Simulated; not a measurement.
# Band structure of HgIBr

A single layer of HgIBr with a hexagonal cell, 3.3 Å from its lowest to its highest nuclei, a = 4.270 Å in the plane. The plot shows bands calculated with the PBE functional (a plane-wave cutoff of 420 eV and 7 × 7 × 1 k-points). Zero is the top of the valence band.

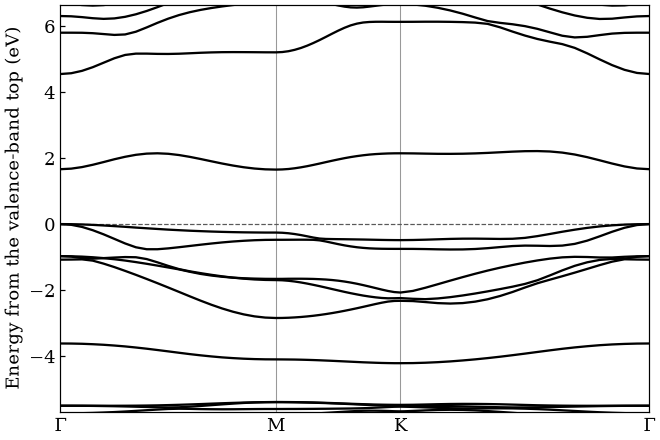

**Where on the path is the highest filled state?** At Γ.

**Where is the bottom of the conduction band?** At M.

**Is the gap on this path direct, and how large is it?** Indirect, 1.65 eV; the smallest vertical gap is 1.66 eV.

PBE as a rule gives too small a gap, so the measured one is probably larger. Spin–orbit coupling is left out.

The run (SCF and bands, PBE, HgIBr, 3 atoms, k-mesh 7×7×1, cutoff 420 eV) took 8.8 s on 4 threads of Intel Xeon Platinum 8375C at 2.90GHz (Ice Lake), shared host.
